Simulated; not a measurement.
# GaN: rattled cells, part 2 of 2

Aim: for GaN, see what random moves of the atoms cost.

DFT r2SCAN, scalar-relativistic, plane waves, PAW.

## Step 7: At rms move = 0.485 Å

File input.yaml:

```yaml
crystal:
  lattice:
    - [4.472375147, -0.0038670784, 0.0161872367]
    - [0.0038670784, -4.4630079279, 0.005124634]
    - [-0.0161872367, 0.005124634, -4.4898677638]
  atoms:
    - { symbol: Ga, position: [-0.0196228283, 0.5072952072, 0.4757808054] }
    - { symbol: Ga, position: [0.4505363372, 0.0495851299, 0.6234406764] }
    - { symbol: Ga, position: [0.4874947271, 0.5291521484, 0.0031773972] }
    - { symbol: Ga, position: [-0.1560464297, 0.0380283572, -0.0531238224] }
    - { symbol: "N", position: [0.9013987316, 0.6888819706, 0.7482071749] }
    - { symbol: "N", position: [0.2788702704, 0.2680763203, 0.7267273837] }
    - { symbol: "N", position: [0.2670220495, 0.7590044582, 0.2764059448] }
    - { symbol: "N", position: [0.7903471422, 0.1599764081, 0.19938444] }
basis:
  ecutwfc: 500
kpoints:
  mp_grid: { grid: [6, 6, 6] }
hamiltonian:
  xc: r2scan
scf:
  occupations: { method: gaussian, width: 0.05 }
output:
  forces: true
  stress: true
  eigenvalues: true
```

The run is started by

```sh
$ dft run input.yaml --threads 2 --pin off --max-ram 5120MiB --backend cpu --events-out ev --progress --plain --runs-dir out
```

Output:

```text
Warning: RAYON_NUM_THREADS=2 ignored (pool sized by the plan → 2); use --threads N
Engine: dft, x86_64-unknown-linux-gnu
Pseudopotentials: kind: paw
Pseudopotential: Ga, paw, valence charge 13, recommended cutoff 500 eV (meta_gga), Ga.paw
Pseudopotential: N, paw, valence charge 5, recommended cutoff 500 eV (meta_gga), N.paw
Functional definition: r2SCAN
  parameter k0 = 0.174
  parameter k1 = 0.065
  parameter a1 = 4.9479
  exchange = r2scan_x(k0 = k0, k1 = k1, a1 = a1)
  correlation = r2scan_c
Crystal: 8 atoms, lattice volume = 89.618 Å³
Basis set: ecut = 500 eV, 2305 PW (Γ), exchange–correlation on 144×144×144 points (64 copies of the dense FFT grid, shifted against one another)
Bands: 44, of which v1, the nominal top of the filled ones, is band 36 counted from 1 (35 counted from 0)
Symmetry: 1 space group operations
Space group: P1 (ITA 1), of the structure as read, at distance tolerance 4.5e-5 Å
k-points: 112 of 216 (time reversal used)
Non-local potential: Ga, projectors of the file, l = 0: 2, l = 1: 2, l = 2: 3, l = 3: 1
Non-local potential: N, projectors of the file, l = 0: 2, l = 1: 2, l = 2: 1
PAW form: soft (Blöchl's): semilocal exchange-correlation on the pseudo side does not see the compensation charge
PAW frozen core: Ga, regenerated for the run's functional (the file was generated under x = pbe(κ = 0.804, μ = 0.2195149727645171), c = pbe(β = 0.06672455060314922))
PAW frozen core: N, regenerated for the run's functional (the file was generated under x = pbe(κ = 0.804, μ = 0.2195149727645171), c = pbe(β = 0.06672455060314922))
PAW one-centre angular grid: Ga, 590 points (default); XC on 160 Gauss nodes
PAW one-centre angular grid: N, 302 points (default); XC on 160 Gauss nodes
Initial density: superposition of atomic densities (neutral atoms: chi_scale 0, normalization atom), corrected by the library's trained network
Initial wavefunctions: pseudopotential atomic-orbital guess
Functional: x = r2scan, c = r2scan; τ floored in thin density (d = 2e-4 eV/Å³)
SCF iter   1: F=—  HF=-16679.816746 eV  |F-HF|=—  |Δ(HF+E_count)|=         —  Δρ=1.96e-2  dr2=2.78e-1  dr2_τ=8.22e-1  ethr=1.77e-3  ⟨swp⟩=6.0  Hψ=21435  notcnv=0  defer=35
preconditioner: auto → Kerker (q_TF=auto, 2.631 Å⁻¹)  [metal: Δε(μ)=0.045 eV  Ē_g=17.254 eV  σ=0.050 eV  W_gap=0.48  n_scr=26 (ndim 8)  ℏωp=33.3 eV  f_vac=0.004  D(μ)=0.20/eV (n_scr^D=0)]
SCF iter   2: F=—  HF=-16679.906094 eV  |F-HF|=—  |Δ(HF+E_count)|=   8.93e-2  Δρ=9.45e-3  dr2=6.42e-2  dr2_τ=4.58e-3  ethr=3.85e-4  ⟨swp⟩=2.0  Hψ=10444  notcnv=0  defer=308
preconditioner: auto → Resta (q_TF=auto, 2.631 Å⁻¹)  ε∞=4.8  [insulator: Δε(μ)=0.093 eV  Ē_g=17.146 eV  σ=0.050 eV  W_gap=0.80  n_scr=26 (ndim 8)  ℏωp=33.3 eV  f_vac=0.004  D(μ)=0.13/eV (n_scr^D=0)  ε∞_Penn≈4.8]
SCF iter   3: F=—  HF=-16679.899986 eV  |F-HF|=—  |Δ(HF+E_count)|=   6.11e-3  Δρ=4.34e-3  dr2=1.35e-2  dr2_τ=1.09e-3  ethr=8.92e-5  ⟨swp⟩=2.3  Hψ=7392  notcnv=0  defer=196
automatic band count: iteration 3 solves 43 bands in place of 44: the levels show a gap, and the empty bands left out lie too high to hold charge; the band table lists the bands solved (type scf.n_extra_bands for more)
SCF iter   4: F=—  HF=-16679.898335 eV  |F-HF|=—  |Δ(HF+E_count)|=   1.65e-3  Δρ=1.13e-3  dr2=1.59e-3  dr2_τ=1.88e-4  ethr=1.87e-5  ⟨swp⟩=2.0  Hψ=9222  notcnv=0  defer=196
SCF iter   5: F=—  HF=-16679.898428 eV  |F-HF|=—  |Δ(HF+E_count)|=   9.27e-5  Δρ=6.43e-4  dr2=2.98e-4  dr2_τ=3.83e-5  ethr=2.21e-6  ⟨swp⟩=2.0  Hψ=8350  notcnv=0  defer=196
SCF iter   6: F=—  HF=-16679.898479 eV  |F-HF|=—  |Δ(HF+E_count)|=   5.14e-5  Δρ=2.77e-4  dr2=6.53e-5  dr2_τ=8.55e-6  ethr=4.14e-7  ⟨swp⟩=2.0  Hψ=8317  notcnv=0  defer=196
SCF iter   7: F=—  HF=-16679.898481 eV  |F-HF|=—  |Δ(HF+E_count)|=   1.37e-6  Δρ=5.42e-5  dr2=2.07e-6  dr2_τ=1.84e-7  ethr=9.07e-8  ⟨swp⟩=2.0  Hψ=8368  notcnv=0  defer=196
SCF iter   8: F=—  HF=-16679.898482 eV  |F-HF|=—  |Δ(HF+E_count)|=   1.82e-6  Δρ=3.21e-5  dr2=9.13e-7  dr2_τ=1.35e-7  ethr=2.87e-9  ⟨swp⟩=2.0  Hψ=8661  notcnv=0  defer=196
SCF iter   9: F=-16679.898482 eV  HF=-16679.898482 eV  |F-HF|=3.44e-8  |Δ(HF+E_count)|=   1.11e-7  Δρ=9.82e-6  dr2=8.66e-8  dr2_τ=8.26e-9  ethr=1.39e-10  ⟨swp⟩=7.0  Hψ=24091  notcnv=0
SCF 1 converged in 9 iterations: F = -16679.898482 eV  dr2 = 8.66e-8
SCF converged after 9 iterations
Free energy (F): -16679.898482 eV
Harris-Foulkes:  -16679.898482 eV  (|F-HF|=3.44e-8)
Internal energy: -16679.898325 eV  (E = F + TS)
E sigma→0 (E₀):  -16679.898404 eV
Entropy (-TS):   -0.000157 eV (-0.020 meV/atom)
Fermi energy:    10.328362 eV
--- Per-component energies (eV) ---
  E_band       = -107.154351
  E_kinetic    = 1012.462538
  E_local      = -8242.844626  (includes V_loc(G=0)·N_el)
  E_nonlocal   = 1907.428603
  E_hartree    = 3769.720794
  E_xc         = -498.809613
  E_vxc        = -591.407746  (∫ρ·V_xc dr)
  E_paw        = -8526.153924  (= ΣΔE_a)
  E_vpaw       = -1765.290383  (= ΣTr[D̂ρ^β])
  E_aug_tail   = -0.000089  (compensation charges beyond the density's cutoff)
  E_vtau       = 33.060396  (kinetic-family band-sum trace: ∫τ·v_τ [+ j·A + Jᵃ·Aᵃ] dr)
  E_ewald      = -6098.971469
  E_core_change = -2.730538  (= ΣΔE_core)
  E_smearing   = -0.000157  (= −TS)
  E_closure    = -0.000000  (closes the sum)
  Σ components = -16679.898482   (vs F -16679.898482, Δ=0.00e0)
--- Forces (eV/Å), atoms counted from 1 ---
  atom   1  Ga     4.74571226     8.09723939    13.39683861
  atom   2  Ga    20.12437394    31.28304749    19.56419371
  atom   3  Ga    -0.29825761     0.15496965    -0.95388416
  atom   4  Ga    13.32902486    21.59698847    39.42672348
  atom   5  N     -7.63178414    -8.43010981   -12.75571755
  atom   6  N    -21.84522141   -28.61452952   -14.46579325
  atom   7  N      1.61537919     0.12997720    -0.25807781
  atom   8  N    -10.03911114   -24.21742451   -43.95412815
  max |Σ_I F_I| component: 1.58e-4 eV/Å
--- Stress (GPa, compression-positive) ---
       42.534687      58.539015      41.445353
       58.539009      88.832794      75.374890
       41.445343      75.374905     126.697750
  P = ⅓ Tr σ = 86.0217 GPa (860.217 kbar)
--- Band table (eV; the first three rows and the last of 112) ---
  k-point 0: bands = ["-10.3824", "-9.9994", "-7.8242", "-6.6405", "-6.4149", "-6.3506", "-6.1898", "-5.9317", "-5.7575", "-5.5132", "-5.4281", "-5.3643", "-5.1618", "-4.8544", "-4.7903", "-4.6960", "-4.6641", "-4.5744", "-4.5407", "-4.5026", "-4.3892", "-3.0353", "-2.4947", "-2.1614", "2.0173", "3.6217", "4.1500", "6.3250", "6.6512", "6.8094", "7.6714", "7.7530", "7.9904", "8.8499", "9.4611", "9.9506", "10.0908", "11.3591", "12.8102", "14.4769", "15.1950", "15.8123", "17.2457"]
  k-point 1: bands = ["-10.3512", "-10.0077", "-7.8289", "-6.6324", "-6.4167", "-6.3394", "-6.1970", "-5.9236", "-5.7517", "-5.5328", "-5.4246", "-5.3585", "-5.1455", "-4.8476", "-4.7855", "-4.6909", "-4.6598", "-4.5815", "-4.5496", "-4.5097", "-4.3905", "-3.1096", "-2.5912", "-2.1187", "2.1535", "3.7652", "4.3087", "5.9401", "6.4640", "6.7020", "7.4101", "7.6365", "8.1388", "8.4444", "9.3346", "9.7730", "10.7151", "12.0772", "12.8556", "14.7326", "15.3167", "16.3860", "17.4841"]
  k-point 2: bands = ["-10.2806", "-10.0320", "-7.8398", "-6.6152", "-6.4283", "-6.3124", "-6.2067", "-5.9006", "-5.7376", "-5.5783", "-5.4231", "-5.3424", "-5.1100", "-4.8265", "-4.7756", "-4.6832", "-4.6575", "-4.6139", "-4.5844", "-4.4385", "-4.3852", "-3.5091", "-2.5110", "-2.0841", "2.4122", "4.0592", "4.6158", "5.5572", "6.0897", "6.4147", "6.8231", "7.3507", "7.8384", "8.4110", "9.1854", "9.6066", "11.6041", "13.1111", "13.4796", "14.8292", "16.1455", "17.2949", "17.7592"]
  k-point 111: bands = ["-10.2054", "-10.0407", "-7.7657", "-6.6386", "-6.3976", "-6.3032", "-6.2459", "-5.9438", "-5.7438", "-5.4735", "-5.4158", "-5.3446", "-5.0798", "-4.8187", "-4.7637", "-4.6815", "-4.6345", "-4.5872", "-4.5686", "-4.3862", "-3.5288", "-3.4236", "-2.7596", "-2.5378", "0.7097", "2.2717", "3.2894", "3.7303", "7.0219", "8.0820", "8.2357", "8.7506", "8.9431", "9.0500", "9.6134", "10.3673", "11.7639", "13.5419", "14.1404", "15.6517", "16.3104", "16.8374", "18.3186"]
```

It took 33 s on 2 threads of Intel Xeon Platinum 8488C (Sapphire Rapids), shared host; peak memory 0.82 GiB.

## Step 8: At rms move = 0.399 Å

File input.yaml:

```yaml
crystal:
  lattice:
    - [4.5713646596, -0.0159350436, 0.0450853994]
    - [0.0159350436, -4.5171280784, -0.0137661221]
    - [-0.0450853994, -0.0137661221, -4.5267127893]
  atoms:
    - { symbol: Ga, position: [0.0419420708, 0.5058053095, 0.5335860111] }
    - { symbol: Ga, position: [0.4940083742, 0.0084380604, 0.4483923589] }
    - { symbol: Ga, position: [0.5576111317, 0.5065844116, -0.072500306] }
    - { symbol: Ga, position: [-0.0116148911, -0.1300594159, 0.015429599] }
    - { symbol: "N", position: [0.7489785024, 0.7510708812, 0.7944215942] }
    - { symbol: "N", position: [0.2126104374, 0.2229480531, 0.8375635194] }
    - { symbol: "N", position: [0.2061186522, 0.7933344788, 0.2742601996] }
    - { symbol: "N", position: [0.7503457225, 0.3418782213, 0.1688470237] }
basis:
  ecutwfc: 500
kpoints:
  mp_grid: { grid: [6, 6, 6] }
hamiltonian:
  xc: r2scan
scf:
  occupations: { method: gaussian, width: 0.05 }
output:
  forces: true
  stress: true
  eigenvalues: true
```

The run is started by

```sh
$ dft run input.yaml --threads 2 --pin off --max-ram 5120MiB --backend cpu --events-out ev --progress --plain --runs-dir out
```

Output:

```text
Warning: RAYON_NUM_THREADS=2 ignored (pool sized by the plan → 2); use --threads N
Engine: dft, x86_64-unknown-linux-gnu
Pseudopotentials: kind: paw
Pseudopotential: Ga, paw, valence charge 13, recommended cutoff 500 eV (meta_gga), Ga.paw
Pseudopotential: N, paw, valence charge 5, recommended cutoff 500 eV (meta_gga), N.paw
Functional definition: r2SCAN
  parameter k0 = 0.174
  parameter k1 = 0.065
  parameter a1 = 4.9479
  exchange = r2scan_x(k0 = k0, k1 = k1, a1 = a1)
  correlation = r2scan_c
Crystal: 8 atoms, lattice volume = 93.463 Å³
Basis set: ecut = 500 eV, 2381 PW (Γ), exchange–correlation on 144×144×144 points (64 copies of the dense FFT grid, shifted against one another)
Bands: 44, of which v1, the nominal top of the filled ones, is band 36 counted from 1 (35 counted from 0)
Symmetry: 1 space group operations
Space group: P1 (ITA 1), of the structure as read, at distance tolerance 4.5e-5 Å
k-points: 112 of 216 (time reversal used)
Non-local potential: Ga, projectors of the file, l = 0: 2, l = 1: 2, l = 2: 3, l = 3: 1
Non-local potential: N, projectors of the file, l = 0: 2, l = 1: 2, l = 2: 1
PAW form: soft (Blöchl's): semilocal exchange-correlation on the pseudo side does not see the compensation charge
PAW frozen core: Ga, regenerated for the run's functional (the file was generated under x = pbe(κ = 0.804, μ = 0.2195149727645171), c = pbe(β = 0.06672455060314922))
PAW frozen core: N, regenerated for the run's functional (the file was generated under x = pbe(κ = 0.804, μ = 0.2195149727645171), c = pbe(β = 0.06672455060314922))
PAW one-centre angular grid: Ga, 590 points (default); XC on 160 Gauss nodes
PAW one-centre angular grid: N, 302 points (default); XC on 160 Gauss nodes
Initial density: superposition of atomic densities (neutral atoms: chi_scale 0, normalization atom), corrected by the library's trained network
Initial wavefunctions: pseudopotential atomic-orbital guess
Functional: x = r2scan, c = r2scan; τ floored in thin density (d = 2e-4 eV/Å³)
SCF iter   1: F=—  HF=-16693.354388 eV  |F-HF|=—  |Δ(HF+E_count)|=         —  Δρ=1.33e-2  dr2=1.08e-1  dr2_τ=5.65e-1  ethr=1.77e-3  ⟨swp⟩=6.1  Hψ=21354  notcnv=0  defer=21
preconditioner: auto → Resta (q_TF=auto, 2.612 Å⁻¹)  ε∞=4.7  [insulator: Δε(μ)=0.893 eV  Ē_g=16.929 eV  σ=0.050 eV  W_gap=1.00  n_scr=26 (ndim 8)  ℏωp=32.6 eV  f_vac=0.001  D(μ)=0.00/eV (n_scr^D=0)  ε∞_Penn≈4.7]
SCF iter   2: F=—  HF=-16693.465817 eV  |F-HF|=—  |Δ(HF+E_count)|=   1.11e-1  Δρ=6.25e-3  dr2=2.37e-2  dr2_τ=1.59e-3  ethr=1.50e-4  ⟨swp⟩=2.0  Hψ=10453  notcnv=0  defer=299
SCF iter   3: F=—  HF=-16693.463434 eV  |F-HF|=—  |Δ(HF+E_count)|=   2.38e-3  Δρ=3.46e-3  dr2=6.47e-3  dr2_τ=2.41e-4  ethr=3.29e-5  ⟨swp⟩=2.9  Hψ=8824  notcnv=0  defer=187
automatic band count: iteration 3 solves 43 bands in place of 44: the levels show a gap, and the empty bands left out lie too high to hold charge; the band table lists the bands solved (type scf.n_extra_bands for more)
SCF iter   4: F=—  HF=-16693.462979 eV  |F-HF|=—  |Δ(HF+E_count)|=   4.54e-4  Δρ=5.47e-4  dr2=3.31e-4  dr2_τ=4.32e-5  ethr=8.98e-6  ⟨swp⟩=2.7  Hψ=8532  notcnv=0  defer=187
SCF iter   5: F=—  HF=-16693.463037 eV  |F-HF|=—  |Δ(HF+E_count)|=   5.79e-5  Δρ=3.18e-4  dr2=8.99e-5  dr2_τ=1.21e-5  ethr=4.60e-7  ⟨swp⟩=2.0  Hψ=8437  notcnv=0  defer=187
SCF iter   6: F=—  HF=-16693.463037 eV  |F-HF|=—  |Δ(HF+E_count)|=   2.02e-7  Δρ=1.44e-4  dr2=2.18e-5  dr2_τ=2.86e-6  ethr=1.25e-7  ⟨swp⟩=2.0  Hψ=8437  notcnv=0  defer=187
SCF iter   7: F=—  HF=-16693.463036 eV  |F-HF|=—  |Δ(HF+E_count)|=   1.02e-6  Δρ=3.46e-5  dr2=1.33e-6  dr2_τ=1.58e-7  ethr=3.03e-8  ⟨swp⟩=2.7  Hψ=7694  notcnv=0  defer=187
SCF iter   8: F=—  HF=-16693.463036 eV  |F-HF|=—  |Δ(HF+E_count)|=   1.78e-7  Δρ=2.02e-5  dr2=3.51e-7  dr2_τ=4.99e-8  ethr=1.85e-9  ⟨swp⟩=2.0  Hψ=8549  notcnv=0  defer=187
SCF iter   9: F=-16693.463036 eV  HF=-16693.463036 eV  |F-HF|=9.70e-9  |Δ(HF+E_count)|=   1.64e-8  Δρ=5.70e-6  dr2=3.02e-8  dr2_τ=3.12e-9  ethr=1.39e-10  ⟨swp⟩=8.5  Hψ=19828  notcnv=0
SCF 1 converged in 9 iterations: F = -16693.463036 eV  dr2 = 3.02e-8
SCF converged after 9 iterations
Free energy (F): -16693.463036 eV
Harris-Foulkes:  -16693.463036 eV  (|F-HF|=9.70e-9)
Internal energy: -16693.463036 eV  (E = F + TS)
E sigma→0 (E₀):  -16693.463036 eV
Fermi energy:    10.170323 eV
--- Per-component energies (eV) ---
  E_band       = -116.313110
  E_kinetic    = 998.961492
  E_local      = -8243.375324  (includes V_loc(G=0)·N_el)
  E_nonlocal   = 1903.352023
  E_hartree    = 3778.766137
  E_xc         = -491.738046
  E_vxc        = -581.313478  (∫ρ·V_xc dr)
  E_paw        = -8535.528266  (= ΣΔE_a)
  E_vpaw       = -1783.649510  (= ΣTr[D̂ρ^β])
  E_aug_tail   = -0.000079  (compensation charges beyond the density's cutoff)
  E_vtau       = 32.177279  (kinetic-family band-sum trace: ∫τ·v_τ [+ j·A + Jᵃ·Aᵃ] dr)
  E_ewald      = -6101.170436
  E_core_change = -2.730538  (= ΣΔE_core)
  E_smearing   = -0.000000  (= −TS)
  E_closure    = 0.000000  (closes the sum)
  Σ components = -16693.463036   (vs F -16693.463036, Δ=0.00e0)
--- Forces (eV/Å), atoms counted from 1 ---
  atom   1  Ga    -1.27533265     2.12428498     1.26597690
  atom   2  Ga     1.12482946    -2.64357064    -1.43473723
  atom   3  Ga   -14.75722279     6.80807071     0.69125438
  atom   4  Ga     1.20394981    -9.32087236     1.21468566
  atom   5  N     -0.50358698    -6.36507110    14.50919898
  atom   6  N      1.85836131    -1.97893705     3.95120665
  atom   7  N      6.77805318     3.65213777    -8.19089677
  atom   8  N      5.57089582     7.72394337   -12.00666786
  max |Σ_I F_I| component: 5.28e-5 eV/Å
--- Stress (GPa, compression-positive) ---
       44.493955      -7.679478     -27.859495
       -7.679459      23.424692     -11.934067
      -27.859510     -11.934044      39.384542
  P = ⅓ Tr σ = 35.7677 GPa (357.677 kbar)
--- Band table (eV; the first three rows and the last of 112) ---
  k-point 0: bands = ["-9.9598", "-8.1763", "-7.2084", "-6.1180", "-5.8081", "-5.6622", "-5.6468", "-5.4078", "-5.3387", "-5.2994", "-5.2620", "-5.2183", "-5.2098", "-5.1515", "-5.1415", "-5.1048", "-5.0945", "-5.0028", "-4.9794", "-4.9333", "-4.7933", "-3.6822", "-3.1213", "-2.3887", "2.1996", "2.9825", "3.0599", "5.3031", "5.8103", "6.2596", "6.9048", "7.0448", "7.6510", "8.6988", "9.0354", "9.4657", "10.5949", "11.0086", "12.3993", "13.8406", "14.0640", "15.8068", "16.8948"]
  k-point 1: bands = ["-9.9264", "-8.1987", "-7.1927", "-6.1002", "-5.8101", "-5.6670", "-5.6272", "-5.3956", "-5.3345", "-5.3031", "-5.2700", "-5.2260", "-5.2088", "-5.1660", "-5.1402", "-5.1245", "-5.0798", "-5.0112", "-4.9852", "-4.9431", "-4.7682", "-3.7009", "-3.2391", "-2.3674", "2.3305", "3.0155", "3.3091", "5.0851", "5.6948", "6.1478", "6.5573", "6.9931", "7.6523", "8.3507", "8.9082", "9.2926", "11.2293", "11.4726", "12.6456", "14.0635", "14.6520", "15.8963", "17.1597"]
  k-point 2: bands = ["-9.8564", "-8.2447", "-7.1631", "-6.0607", "-5.8186", "-5.6734", "-5.5787", "-5.3732", "-5.3290", "-5.3104", "-5.2857", "-5.2382", "-5.2124", "-5.1975", "-5.1405", "-5.1337", "-5.0731", "-5.0254", "-5.0004", "-4.9612", "-4.6665", "-3.9545", "-3.3145", "-2.2946", "2.5421", "3.2995", "3.7129", "4.6364", "5.3174", "5.9008", "6.1894", "6.9957", "7.3402", "8.0376", "8.6073", "9.0012", "12.2920", "12.4164", "13.4579", "14.6293", "15.5115", "16.0982", "17.4030"]
  k-point 111: bands = ["-9.7515", "-8.2420", "-7.1356", "-6.0916", "-5.8036", "-5.6644", "-5.6412", "-5.3933", "-5.3006", "-5.2802", "-5.2701", "-5.2433", "-5.2118", "-5.1995", "-5.1307", "-5.1008", "-5.0359", "-5.0234", "-4.9777", "-4.9736", "-4.0234", "-3.6338", "-3.5403", "-2.7690", "1.0247", "1.6753", "2.4478", "3.2690", "6.0442", "7.0847", "7.9505", "8.1958", "8.4683", "8.6889", "9.2183", "9.7054", "11.8246", "12.8546", "13.8673", "14.7738", "16.0745", "16.7533", "16.9838"]
```

Wall time 35 s (2 threads of Intel Xeon Platinum 8488C (Sapphire Rapids), shared host); peak memory 0.85 GiB.

## Step 9: Results of the scan

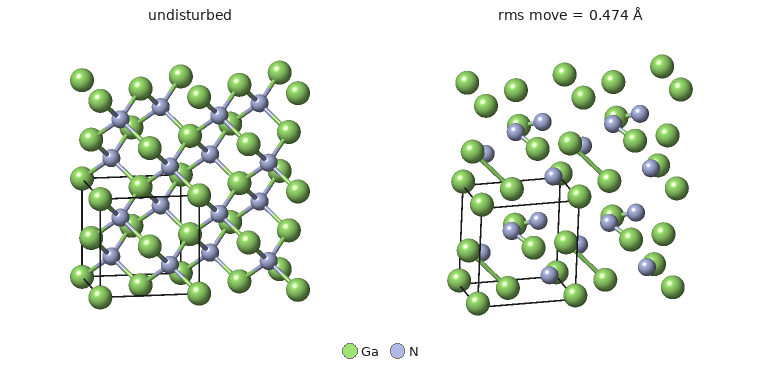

The undisturbed cell and the costliest point of the scan, at one scale, with neighbouring cells.

The scan, with free energies counted from the undisturbed cell:

```
rms move (Å)  ΔE (meV/atom)  largest force (eV/Å)  shortest distance (Å)  pressure (GPa)  gap on the mesh (eV)
       0.000            0.0                  0.00                   1.95            -1.2                  2.13
       0.086          277.8                  3.54                   1.76             2.0                  1.28
       0.108          256.1                  8.19                   1.67            18.0                  2.19
       0.399         1503.4                 16.27                   1.54            35.8                  0.85
       0.474         5518.8                 80.36                   1.19           150.1                  0.20
       0.485         3199.0                 51.18                   1.28            86.0                  0.00
```

Where the gap reads zero, the mesh chosen for the insulator is on the coarse side.

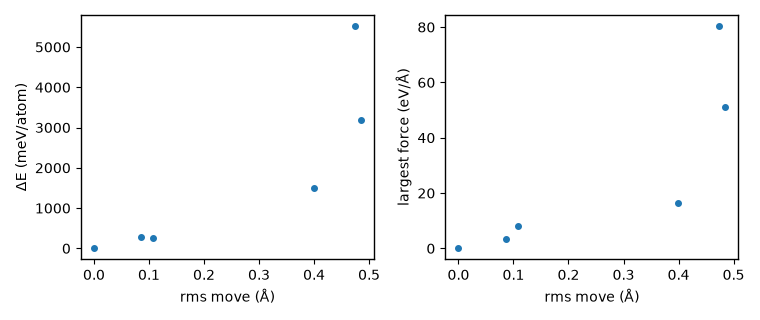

ΔE and largest force along the scan.

## Step 10: Outcome

What follows sums up all 2 parts.

| quantity | value |
| --- | --- |
| costliest cell | 5518.8 meV/atom at an rms move of 0.474 Å |

What this shows: The cost runs from 256.1 to 5518.8 meV/atom. Energy over the square of the rms move lies between 9.4 and 37.8 eV/Å² per atom; a harmonic solid under isotropic random moves would keep it roughly constant, while strain and close contacts change it. The gap on the mesh, 2.13 eV at the start, reads zero at rms move = 0.485. Spin polarisation is off in the runs that give these values; a magnetic solution could lie lower. Where forces pass 15 eV/Å atoms stand far too close, the PAW spheres overlap strongly and those numbers are rough.
